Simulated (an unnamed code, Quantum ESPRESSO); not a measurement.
# GaN (Fm-3m): what a setting does to the phonons

Aim: how the phonons of GaN (Fm-3m) move with one setting, and at what cost.

Main program and level: Quantum ESPRESSO 7.5; DFT LDA, scalar-relativistic, plane waves, GBRV ultrasoft pseudopotentials.

### Step 1. Starting point

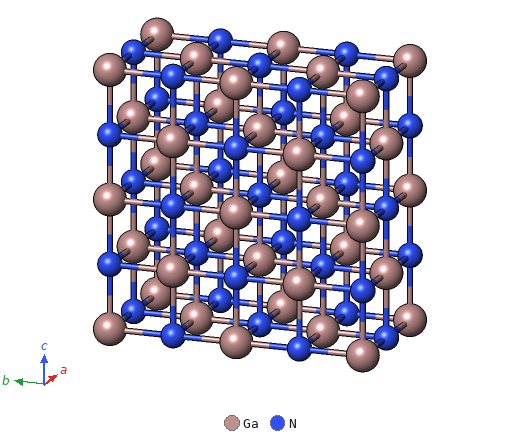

Start, viewed from a free direction; gallium pink, nitrogen blue. 1×2×2 cells are drawn. This picture shows the conventional cell, with its axes. Some periodic images of atoms are drawn too.

### Step 2. A first look

A cheap run with smearing and empty bands tells whether the crystal has a gap, which decides between fixed occupations and smearing later on.

File probe.in:

```
 &control
    calculation='scf',
    prefix='x',
    outdir='./tmp',
    pseudo_dir='./pseudo',
    tprnfor=.true.,
    tstress=.true.,
    verbosity='high',
 /
 &system
    ibrav=0,
    nat=2,
    ntyp=2,
    ecutwfc=45.0,
    ecutrho=270.0,
    occupations='smearing',
    smearing='gaussian',
    degauss=0.01,
 /
 &electrons
    conv_thr=1.0d-07,
    mixing_beta=0.7,
    electron_maxstep=100,
 /
ATOMIC_SPECIES
 Ga     69.7230  Ga.upf
 N      14.0070  N.upf
CELL_PARAMETERS angstrom
    -2.135235000    0.000000000    2.135235000
     0.000000000    2.135235000    2.135235000
    -2.135235000    2.135235000    0.000000000
ATOMIC_POSITIONS crystal
 Ga     0.000000000   0.000000000   0.000000000
 N      0.500000000   0.500000000   0.500000000
K_POINTS automatic
 8 8 8 0 0 0
```

Command:

```console
$ OMP_NUM_THREADS=1 mpirun -n 4 pw.x -nk 4 -in probe.in > probe.out
```

Log:

```text
[banners, grids, parts of the stress and lines that vanish by symmetry left out]
Program PWSCF v.7.5
     Message from routine setup:
     using ibrav=0 with symmetry is DISCOURAGED, use correct ibrav instead
[...]
kinetic-energy cutoff     =      45.0000  Ry
     charge density cutoff     =     270.0000  Ry
     scf convergence threshold =      1.0E-07
[...]
Exchange-correlation= SLA  PZ   NOGX NOGC
                           (   1   1   0   0   0   0   0)
[...]
48 Sym. Ops., with inversion, found
[...]
(     0          1          0      )
                  (     0          0          1      )
[...]
(  0.0000000  1.0000000  0.0000000 )
                  ( -0.0000000 -0.0000000  1.0000000 )
[...]
(     1          0         -1      )
                  (     0          0         -1      )
[...]
( -0.0000000 -1.0000000 -0.0000000 )
[...]
(     0          1         -1      )
                  (     0          1          0      )
[...]
( -1.0000000  0.0000000  0.0000000 )
                  (  0.0000000  1.0000000 -0.0000000 )
[...]
number of k points=    29  Gaussian smearing, width (Ry)=  0.0100
[...]
End of self-consistent calculation
[...]
the Fermi energy is    13.8353 ev
!    total energy              =    -435.14803746 Ry
[...]
convergence has been achieved in   8 iterations
[...]
atom    1 type  1   force =    -0.00000000    0.00000000    0.00000000
     atom    2 type  2   force =     0.00000000    0.00000000    0.00000000
[...]
Total force =     0.000000     Total SCF correction =     0.000000
[...]
total   stress  (Ry/bohr**3)                   (kbar)     P=     -139.37
[...]
XML data file, charge density, pseudopotentials, collected wavefunctions

   JOB DONE.
```

Run time: 2.2 s. Hardware: 4 MPI ranks of Arm Neoverse V1, shared host; 8.4 s of CPU time.

Numbers from this step:

| Quantity | Value |
| --- | --- |
| volume per atom | 9.735 Å³ |
| pressure | -13.94 GPa |
| gap on the k-mesh | 0.2136 eV |

A gap of 0.21 eV on this mesh is too small to trust, so smearing is kept; the start stands at -14 GPa.

### Step 3. Relaxing the cell and atoms

Frequencies change by per cents with a per cent of volume, so the structure is first brought to rest at this level of theory.

File relax.in:

```
 &control
    calculation='vc-relax',
    prefix='x',
    outdir='./tmp',
    pseudo_dir='./pseudo',
    tprnfor=.true.,
    tstress=.true.,
    forc_conv_thr=2.0d-05,
    etot_conv_thr=1.0d-07,
    nstep=40,
 /
 &system
    ibrav=0,
    nat=2,
    ntyp=2,
    ecutwfc=45.0,
    ecutrho=270.0,
    occupations='smearing',
    smearing='gaussian',
    degauss=0.002,
 /
 &electrons
    conv_thr=1.0d-11,
    mixing_beta=0.7,
    electron_maxstep=100,
 /
 &ions
 /
 &cell
    press_conv_thr=0.1,
 /
ATOMIC_SPECIES
 Ga     69.7230  Ga.upf
 N      14.0070  N.upf
CELL_PARAMETERS angstrom
    -2.135235000    0.000000000    2.135235000
     0.000000000    2.135235000    2.135235000
    -2.135235000    2.135235000    0.000000000
ATOMIC_POSITIONS crystal
 Ga     0.000000000   0.000000000   0.000000000
 N      0.500000000   0.500000000   0.500000000
K_POINTS automatic
 12 12 12 0 0 0
```

Command:

```console
$ OMP_NUM_THREADS=1 mpirun -n 4 pw.x -nk 4 -in relax.in > relax.out
```

Log:

```text
[banners, grids, parts of the stress and lines that vanish by symmetry left out]
[banner, memory and clock lines left out]
Program PWSCF v.7.5

[...]
kinetic-energy cutoff     =      45.0000  Ry
     charge density cutoff     =     270.0000  Ry
     scf convergence threshold =      1.0E-11
[...]
energy convergence thresh.=      1.0E-07
     force convergence thresh. =      2.0E-05
     press convergence thresh. =      1.0E-01
     Exchange-correlation= SLA  PZ   NOGX NOGC
                           (   1   1   0   0   0   0   0)
[...]
48 Sym. Ops., with inversion, found
[...]
number of k points=    72  Gaussian smearing, width (Ry)=  0.0020
[...]
End of self-consistent calculation
[...]
the Fermi energy is    13.7883 ev
!    total energy              =    -435.14815173 Ry
[...]
convergence has been achieved in  11 iterations
[...]
atom    1 type  1   force =     0.00000000   -0.00000000    0.00000000
     atom    2 type  2   force =    -0.00000000    0.00000000   -0.00000000
     Total force =     0.000000     Total SCF correction =     0.000000
[...]
total   stress  (Ry/bohr**3)                   (kbar)     P=     -136.41
[...]
number of bfgs steps    =   0
[...]
CELL_PARAMETERS (angstrom)
[...]
ATOMIC_POSITIONS (crystal)
Ga               0.0000000000        0.0000000000       -0.0000000000
N                0.5000000000        0.5000000000        0.5000000000
[...]
New effective cutoffs (rho, wfc):  281.44   47.13
[...]
End of self-consistent calculation
[...]
the Fermi energy is    15.3074 ev
!    total energy              =    -435.15191372 Ry
[...]
convergence has been achieved in   7 iterations
[...]
atom    1 type  1   force =    -0.00000000   -0.00000000   -0.00000000
     atom    2 type  2   force =     0.00000000    0.00000000    0.00000000
     Total force =     0.000000     Total SCF correction =     0.000000
[...]
total   stress  (Ry/bohr**3)                   (kbar)     P=       22.55
[...]
number of bfgs steps    =   1
[...]
CELL_PARAMETERS (angstrom)
[...]
ATOMIC_POSITIONS (crystal)
Ga               0.0000000000       -0.0000000000       -0.0000000000
N                0.5000000000        0.5000000000        0.5000000000
[...]
New effective cutoffs (rho, wfc):  279.63   46.83
[...]
End of self-consistent calculation
[...]
the Fermi energy is    15.0378 ev
!    total energy              =    -435.15199823 Ry
[...]
convergence has been achieved in   7 iterations
[...]
atom    1 type  1   force =     0.00000000    0.00000000    0.00000000
     atom    2 type  2   force =     0.00000000    0.00000000    0.00000000
     Total force =     0.000000     Total SCF correction =     0.000000
[...]
total   stress  (Ry/bohr**3)                   (kbar)     P=       -2.64
[...]
number of bfgs steps    =   2
[...]
CELL_PARAMETERS (angstrom)
[...]
ATOMIC_POSITIONS (crystal)
[...]
New effective cutoffs (rho, wfc):  279.82   46.86
[...]
End of self-consistent calculation
[...]
the Fermi energy is    15.0631 ev
!    total energy              =    -435.15199938 Ry
[...]
convergence has been achieved in   6 iterations
[...]
atom    1 type  1   force =    -0.00000000   -0.00000000    0.00000000
     atom    2 type  2   force =     0.00000000   -0.00000000    0.00000000
     Total force =     0.000000     Total SCF correction =     0.000000
[...]
total   stress  (Ry/bohr**3)                   (kbar)     P=       -0.05
[...]
number of bfgs steps    =   3
[...]
small trust_radius: resetting bfgs history
[...]
CELL_PARAMETERS (angstrom)
[...]
ATOMIC_POSITIONS (crystal)
[...]
New effective cutoffs (rho, wfc):  279.82   46.86
[...]
End of self-consistent calculation
[...]
the Fermi energy is    15.0636 ev
!    total energy              =    -435.15199938 Ry
[...]
convergence has been achieved in   4 iterations
[...]
atom    1 type  1   force =     0.00000000   -0.00000000    0.00000000
     atom    2 type  2   force =    -0.00000000   -0.00000000    0.00000000
     Total force =     0.000000     Total SCF correction =     0.000000
[...]
total   stress  (Ry/bohr**3)                   (kbar)     P=        0.03
[...]
bfgs converged in   5 scf cycles and   4 bfgs steps
[...]
End of BFGS Geometry Optimization
     Final enthalpy           =    -435.1519993810 Ry
     File ./tmp/x.bfgs deleted, as requested
[...]
CELL_PARAMETERS (angstrom)
[...]
ATOMIC_POSITIONS (crystal)
Ga               0.0000000000       -0.0000000000       -0.0000000000
N                0.5000000000        0.5000000000        0.5000000000
[...]
Final scf calculation at the relaxed structure.
[...]
kinetic-energy cutoff     =      45.0000  Ry
     charge density cutoff     =     270.0000  Ry
     scf convergence threshold =      1.0E-13
[...]
press convergence thresh. =      1.0E-01
     Exchange-correlation= SLA  PZ   NOGX NOGC
                           (   1   1   0   0   0   0   0)
[...]
48 Sym. Ops., with inversion, found
[...]
number of k points=    72  Gaussian smearing, width (Ry)=  0.0020
[...]
End of self-consistent calculation
[...]
the Fermi energy is    15.0641 ev
!    total energy              =    -435.15148475 Ry
[...]
convergence has been achieved in  12 iterations
[...]
atom    1 type  1   force =    -0.00000000    0.00000000   -0.00000000
     atom    2 type  2   force =     0.00000000   -0.00000000    0.00000000
     Total force =     0.000000     Total SCF correction =     0.000000
[...]
total   stress  (Ry/bohr**3)                   (kbar)     P=       -2.02
[...]
XML data file, charge density, pseudopotentials, collected wavefunctions
```

It took 16 s on 4 MPI ranks.

The steps of the relaxation:

```tsv
step	energy less that of the first step (eV)	largest force (eV/Å)	pressure (GPa)	volume (Å³)
1	0.0000	0.0000	-13.64	19.47
2	-0.0512	0.0000	2.25	18.15
3	-0.0523	0.0000	-0.26	18.32
4	-0.0523	0.0000	-0.01	18.31
5	-0.0523	0.0000	0.00	18.30
6	-0.0453	0.0000	-0.20	18.30
```

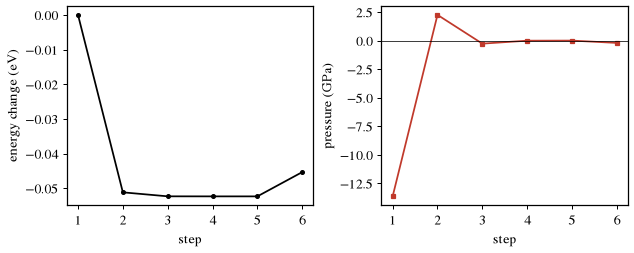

Energy and pressure along the relaxation.

```tsv
conventional cell, symmetrised	before	after	change
a (Å)	4.270	4.184	-2.0 %
b (Å)	4.270	4.184	-2.0 %
c (Å)	4.270	4.184	-2.0 %
volume (Å³/atom)	9.74	9.15	-6.0 %
```

The relaxed structure:

```
CELL_PARAMETERS angstrom
-2.09175 0.00000 2.09175
0.00000 2.09175 2.09175
-2.09175 2.09175 0.00000
ATOMIC_POSITIONS crystal
Ga 0.00000 0.00000 0.00000
N 0.50000 0.50000 0.50000
```

The last row of the table of steps is pw.x's closing run on a basis chosen anew for the final cell, so its energy can jump.

Numbers from this step:

```
volume per atom   : 9.152 Å³
pressure          : -0.2020 GPa
gap on the k-mesh : 0.5731 eV
```

The volume changes by -6.0 % from the cell with which this run began.

### Step 4. Self-consistent run for the response

The response is built on this ground state, so it is converged far tighter than an energy would need. Smearing stays on, as the first look found no gap above 0.3 eV.

File scf.in:

```
 &control
    calculation='scf',
    prefix='x',
    outdir='./tmp',
    pseudo_dir='./pseudo',
    tprnfor=.true.,
    tstress=.true.,
 /
 &system
    ibrav=0,
    nat=2,
    ntyp=2,
    ecutwfc=45.0,
    ecutrho=270.0,
    occupations='smearing',
    smearing='gaussian',
    degauss=0.002,
 /
 &electrons
    conv_thr=1.0d-12,
    mixing_beta=0.7,
    electron_maxstep=100,
 /
ATOMIC_SPECIES
 Ga     69.7230  Ga.upf
 N      14.0070  N.upf
CELL_PARAMETERS angstrom
    -2.091751626    0.000000000    2.091751626
     0.000000000    2.091751626    2.091751626
    -2.091751626    2.091751626    0.000000000
ATOMIC_POSITIONS crystal
 Ga     0.000000000   0.000000000   0.000000000
 N      0.500000000   0.500000000   0.500000000
K_POINTS automatic
 12 12 12 0 0 0
```

Command:

```console
$ OMP_NUM_THREADS=1 mpirun -n 4 pw.x -nk 4 -in scf.in > scf.out
```

Log:

```text
[banners, grids, parts of the stress and lines that vanish by symmetry left out]
[banner, memory and clock lines left out]
Program PWSCF v.7.5

[...]
kinetic-energy cutoff     =      45.0000  Ry
     charge density cutoff     =     270.0000  Ry
     scf convergence threshold =      1.0E-12
[...]
Exchange-correlation= SLA  PZ   NOGX NOGC
                           (   1   1   0   0   0   0   0)
[...]
48 Sym. Ops., with inversion, found
[...]
number of k points=    72  Gaussian smearing, width (Ry)=  0.0020
[...]
End of self-consistent calculation
[...]
the Fermi energy is    15.0642 ev
!    total energy              =    -435.15148475 Ry
[...]
convergence has been achieved in  10 iterations
[...]
atom    1 type  1   force =    -0.00000000   -0.00000000    0.00000000
     atom    2 type  2   force =     0.00000000    0.00000000   -0.00000000
     Total force =     0.000000     Total SCF correction =     0.000000
[...]
total   stress  (Ry/bohr**3)                   (kbar)     P=       -1.98
[...]
XML data file, charge density, pseudopotentials, collected wavefunctions
```

Wall time 4.3 s (4 MPI ranks); 17 s of CPU time.

Numbers from this step:

```yaml
pressure: -0.1980 GPa
```

The cell stands at -0.20 GPa, close enough for phonons.

### Step 5. Linear response at Γ

At q = 0 one unit cell holds all displacements; symmetry groups them into irreducible representations that are solved one by one. With smeared occupations no response to a homogeneous field can be asked.

File ph.in:

```
phonons
 &inputph
    prefix='x',
    outdir='./tmp',
    fildyn='g.dyn',
    tr2_ph=1.0d-18,
    alpha_mix(1)=0.4,
    nmix_ph=8,
 /
0.000000000 0.000000000 0.000000000
```

Command:

```console
$ OMP_NUM_THREADS=1 mpirun -n 4 ph.x -nk 4 -in ph.in > ph.out
```

Log:

```text
[banners, grids, parts of the stress and lines that vanish by symmetry left out]
[banner, memory and clock lines left out]
Program PHONON v.7.5

     ./tmp/x.save/

     IMPORTANT: XC functional enforced from input :
     Exchange-correlation= PZ
                           (   1   1   0   0   0   0   0)
     Any further DFT definition will be discarded
     Please, verify this is what you really want

     G-vector sticks info

     Reading collected, re-writing distributed wavefunctions in ./tmp/

     Number and degeneracy of irreps per q-point
       N         xq(1)         xq(2)         xq(3)   N irreps
       1   0.000000000   0.000000000   0.000000000       2
        3   3

     Calculation of q =    0.0000000   0.0000000   0.0000000

     phonons

     bravais-lattice index     =            0
     lattice parameter (alat)  =       5.5902  a.u.
     unit-cell volume          =     123.5256 (a.u.)^3
     number of atoms/cell      =            2
     number of atomic types    =            2
     kinetic-energy cut-off    =      45.0000  Ry
     charge density cut-off    =     270.0000  Ry
     convergence threshold     =      1.0E-18
     beta                      =       0.4000
     number of iterations used =            8
     Exchange-correlation= PZ
                           (   1   1   0   0   0   0   0)

     celldm(1)=    5.59016  celldm(2)=    0.00000  celldm(3)=    0.00000
     celldm(4)=    0.00000  celldm(5)=    0.00000  celldm(6)=    0.00000

     crystal axes: (cart. coord. in units of alat)
               a(1) = ( -0.7071  0.0000  0.7071 )
               a(2) = (  0.0000  0.7071  0.7071 )
               a(3) = ( -0.7071  0.7071  0.0000 )

     reciprocal axes: (cart. coord. in units 2 pi/alat)
               b(1) = ( -0.7071 -0.7071  0.7071 )
               b(2) = (  0.7071  0.7071  0.7071 )
               b(3) = ( -0.7071  0.7071 -0.7071 )

     Atoms inside the unit cell:

     Cartesian axes

     site n.  atom      mass           positions (alat units)
        1  Ga     69.7230   tau(    1) = (    0.00000    0.00000    0.00000  )
        2  N      14.0070   tau(    2) = (   -0.70711    0.70711    0.70711  )

     Computing dynamical matrix for
                    q = (   0.0000000   0.0000000   0.0000000 )

     49 Sym.Ops. (with q -> -q+G )

     G cutoff =  213.7234  (   9305 G-vectors)     FFT grid: ( 30, 30, 30)
     G cutoff =  142.4822  (   5029 G-vectors)  smooth grid: ( 24, 24, 24)

     number of k points=    72  Gaussian smearing, width (Ry)=  0.0020
                       cart. coord. in units 2pi/alat
        k(    1) = (   0.0000000   0.0000000   0.0000000), wk =   0.0011574
        k(    2) = (  -0.0589256   0.0589256  -0.0589256), wk =   0.0092593
        k(    3) = (  -0.1178511   0.1178511  -0.1178511), wk =   0.0092593
        [... further k-points left out ...]

     PseudoPot. # 1 for Ga read from file:
     ./pseudo/Ga.upf
     Pseudo is Ultrasoft + core correction, Zval = 19.0
     Using radial grid of  871 points,  6 beta functions with:
                l(1) =   0
                l(2) =   0
                l(3) =   1
                l(4) =   1
                l(5) =   2
                l(6) =   2
     Q(r) pseudized with  8 coefficients,  rinner =    1.250   1.250   1.250
                                                       1.250   1.250

     PseudoPot. # 2 for N  read from file:
     ./pseudo/N.upf
     Pseudo is Ultrasoft + core correction, Zval =  5.0
     Using radial grid of  729 points,  4 beta functions with:
                l(1) =   0
                l(2) =   0
                l(3) =   1
                l(4) =   1
     Q(r) pseudized with  8 coefficients,  rinner =    0.900   0.900   0.900

     Mode symmetry, O_h (m-3m)  point group:

     Atomic displacements:
     There are    2 irreducible representations

     Representation     1      3 modes -  To be done

     Representation     2      3 modes -  To be done

     Alpha used in Ewald sum =   2.6000

     Representation #   1 modes #   1   2   3

     Self-consistent Calculation
      thresh= 1.000E-02 alpha_mix =  0.400 |ddv_scf|^2 =  1.003E-06
      thresh= 1.001E-04 alpha_mix =  0.400 |ddv_scf|^2 =  1.335E-07
      thresh= 3.654E-05 alpha_mix =  0.400 |ddv_scf|^2 =  2.529E-10
      thresh= 1.590E-06 alpha_mix =  0.400 |ddv_scf|^2 =  4.520E-12
      thresh= 2.126E-07 alpha_mix =  0.400 |ddv_scf|^2 =  4.819E-13
      thresh= 6.942E-08 alpha_mix =  0.400 |ddv_scf|^2 =  5.358E-15
      thresh= 7.320E-09 alpha_mix =  0.400 |ddv_scf|^2 =  3.913E-17
      thresh= 6.255E-10 alpha_mix =  0.400 |ddv_scf|^2 =  7.768E-19

     End of self-consistent calculation

     Convergence has been achieved

     Representation #   2 modes #   4   5   6

     Self-consistent Calculation
      thresh= 1.000E-02 alpha_mix =  0.400 |ddv_scf|^2 =  3.508E-05
      thresh= 5.923E-04 alpha_mix =  0.400 |ddv_scf|^2 =  7.375E-06
      thresh= 2.716E-04 alpha_mix =  0.400 |ddv_scf|^2 =  5.990E-08
      thresh= 2.448E-05 alpha_mix =  0.400 |ddv_scf|^2 =  8.532E-10
      thresh= 2.921E-06 alpha_mix =  0.400 |ddv_scf|^2 =  4.334E-11
      thresh= 6.583E-07 alpha_mix =  0.400 |ddv_scf|^2 =  1.263E-12
      thresh= 1.124E-07 alpha_mix =  0.400 |ddv_scf|^2 =  1.232E-15
      thresh= 3.511E-09 alpha_mix =  0.400 |ddv_scf|^2 =  3.749E-16
      thresh= 1.936E-09 alpha_mix =  0.400 |ddv_scf|^2 =  5.413E-19

     End of self-consistent calculation

     Convergence has been achieved

     Number of q in the star =    1
     List of q in the star:
          1   0.000000000   0.000000000   0.000000000

     Diagonalizing the dynamical matrix

     q = (    0.000000000   0.000000000   0.000000000 )

 **************************************************************************
     freq (    1) =      -0.301970 [THz] =     -10.072636 [cm-1]
     freq (    2) =      -0.301970 [THz] =     -10.072636 [cm-1]
     freq (    3) =      -0.301970 [THz] =     -10.072636 [cm-1]
     freq (    4) =       7.835119 [THz] =     261.351440 [cm-1]
     freq (    5) =       7.835119 [THz] =     261.351440 [cm-1]
     freq (    6) =       7.835119 [THz] =     261.351440 [cm-1]
 **************************************************************************

     Mode symmetry, O_h (m-3m)  point group:

     freq (   1-   3) =        -10.1  [cm-1]   --> T_1u G_15  G_4- I
     freq (   4-   6) =        261.4  [cm-1]   --> T_1u G_15  G_4- I
```

Elapsed: 58 s, on 4 MPI ranks; 3.8 min of CPU time.

Read from the output:

```
largest acoustic frequency at the zone centre before the sum rule : -10.07 cm⁻¹
highest optical zone-centre mode (no LO-TO term)                  : 261.4 cm⁻¹
lowest optical zone-centre mode                                   : 261.4 cm⁻¹
```

The acoustic modes at Γ come out as far as 10.1 cm⁻¹ from zero, where they should vanish, a sizeable error of basis and grid.

(Part 1 of 4 ends here.)

[Host names and launcher messages were left out of these logs when they were recorded.]

[Logs are printed without paths, hosts, clocks, repeated set-up lines and the standing remarks that a program may print on its own settings, such as how far it seeks lower states.]

[Hosts, paths, dates, database ids (printed as entryN), source tags and the programs' standing remarks are cut or masked in the printed files.]
